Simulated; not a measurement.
Mn3Sn

```
Mn Sn
1.0
     5.57974    0.00000    0.00000
    -2.78987    4.83219    0.00000
     0.00000    0.00000    4.46794
Mn Sn
6 2
Cartesian
  2.7899 3.2802 1.1170
  -1.4458 4.0562 3.3510
  1.3441 0.7760 1.1170
  0.0000 1.5520 3.3510
  4.2357 0.7760 1.1170
  1.4458 4.0562 3.3510
  0.0000 3.2215 1.1170
  2.7899 1.6107 3.3510
```

Space group P6₃/mmc; the SCF solution may not be the lowest one; the program warned that a lower state may break the symmetry and another magnetic order may lie lower; spin-polarised.

These are results of an electronic-structure code, DFT PBE, scalar-relativistic, plane waves, PAW, not measurements.

Core electrons are frozen (PAW), and the valence fields are smoothed inside the atomic spheres.

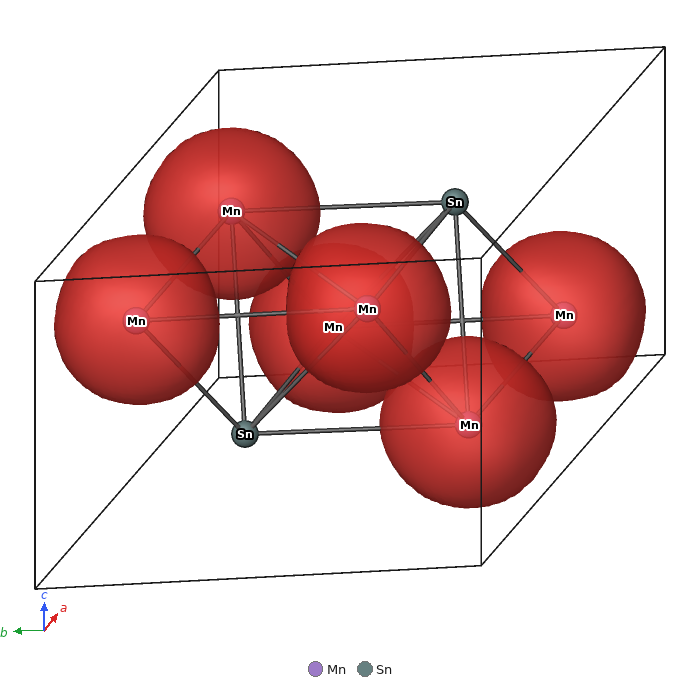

Figure 1. Isosurface of the magnetisation density (up minus down) at +0.08 e/Å³ (red), seen at an oblique angle. Sticks mark near contacts.

Where is the spin, and how is it ordered?

The spin density sits on Mn: +2.9 μB (×6) in one cell of 8 atoms, with smaller moments on other sites: Sn (up to −0.12 μB): parallel moments (a ferromagnetic arrangement) in this solution. The cell of the calculation (8 atoms) carries 17.6 μB of net spin moment.

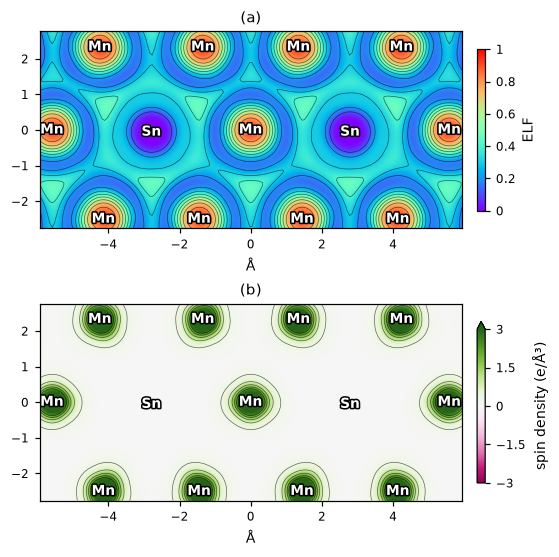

Figure 2. (a) electron localisation function; (b) spin density (up minus down) on the (001) plane of the conventional cell.

Read the bonding off the picture.

Atoms in the plane: Mn and Sn. Mn–Mn (2.69 Å): the ELF is about 0.30 at the midpoint: no localised pair shows between them. Mn–Sn (2.79 Å): the ELF is about 0.35 at the midpoint. Mn–Mn (2.89 Å): the ELF is about 0.30 at the midpoint. The features right at Mn lie inside the PAW spheres, where the map follows smoothed inner orbitals and isn't to be read closely.

The PBE single point behind this (8 atoms in its input) took 2.6 min of wall time on 2 threads of virtual AMD Turin (Zen 5), with a peak memory of 1.8 GiB. Command: `dft run input.yaml --threads 2 --pin off --max-ram 5120MiB --backend cpu --events-out ev --progress --plain --runs-dir out`. The host was shared, and the program was a development build.
